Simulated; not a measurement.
**B₂H (doublet): trial inputs and their diagnosis at distance B1–H3 = 0.953 Å**

2 inputs are run for B₂H (doublet) as typed; the log has to tell whether the result can be used and what must change.

Computed with an electronic-structure code, Gaussian basis. Level: the settings change from run to run.

22 further runs of the same task are left out: 1 for a known fault of the program, 14 that didn't finish, 7 set aside as unsound or not needed.

## (1) The geometry

The geometry derives from a PBE0/def2-TZVP stationary point (not a proven minimum). One bond is set to the value named and the two fragments are kept rigid.

3 atoms, charge 0, spin multiplicity 2.

Atoms are counted from 1 here; the program's logs count them from 0.

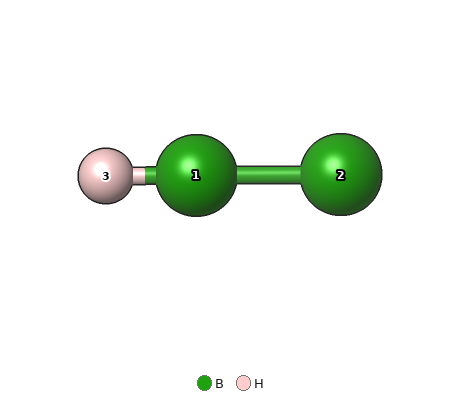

The structure; boron green, hydrogen pink; atoms are numbered from 1 in the order of the file.

## (2) Input 1

Contents of in.yaml:

```yaml
crystal:
  periodic: [false, false, false]
  atoms:
    - {symbol: B, position_ang: [0.000000, 0.000000, 0.189904]}
    - {symbol: B, position_ang: [0.000000, 0.000000, -1.332808]}
    - {symbol: H, position_ang: [0.000000, 0.000000, 1.142904]}
basis:
  gaussian: {orbitals: STO-3G}
magnetization: {spin_polarized: false, initial_magnetization: 1}
correlation: {method: ccsd_t, frozen_orbitals: {B: 0}}
scf: {lower_state_search: light}
```

Run with:

```console
dft run in.yaml --threads 1 --pin off --events-out ev --progress --plain --max-ram 2393MiB
```

Output:

```text
Functional definition: HF
  name "HF"
  cite "Fock, Z. Phys. 61, 126 (1930) doi:10.1007/BF01340294"
  parent pbe
  exchange = exact_x
  correlation = 0
Error: "frozen_orbitals" has no count for H
```

Wall time 0.03 s (1 thread of Arm Neoverse V1, shared host).

What is wrong: The run was refused. The frozen-orbital counts are incomplete or too large. To mend it, leave frozen_orbitals out, or give each element a count that its core has.

## (3) Input 2

Contents of in.yaml:

```yaml
crystal:
  periodic: [false, false, false]
  atoms:
    - {symbol: B, position_ang: [0.000000, 0.000000, 0.189904]}
    - {symbol: B, position_ang: [0.000000, 0.000000, -1.332808]}
    - {symbol: H, position_ang: [0.000000, 0.000000, 1.142904]}
basis:
  gaussian: {orbitals: cc-pVDZ}
magnetization: {spin_polarized: false, initial_magnetization: 2}
correlation: {method: sc_nevpt2, electrons: outside_noble_gas, active_space: {window: {electrons: 3, orbitals: 9}, states: [{multiplicity: 2, weights: [0.5, 1, 1, 1]}, {multiplicity: 4, weights: [1]}]}}
output: {forces: true}
```

Launched as before.

Output:

```text
Error: a molecule whose nuclei and cores have a total charge of 11 cannot have a net charge of 0 together with 2 unpaired electrons
```

Run time: 0.03 s. Hardware: 1 thread of Arm Neoverse V1, shared host.

Diagnosis: The run was refused. The number of unpaired electrons doesn't fit the electron count. Fix: make charge and initial_magnetization agree.

## (4) How the runs ended

| input | level | ended | cause | time |
| --- | --- | --- | --- | --- |
| 1 | CCSD(T) on ROHF/STO-3G | refused | the frozen-orbital counts are incomplete or too large | 0.03 s |
| 2 | NEVPT2(3,9)/cc-pVDZ | refused | the number of unpaired electrons doesn't fit the electron count | 0.03 s |

2 refused.
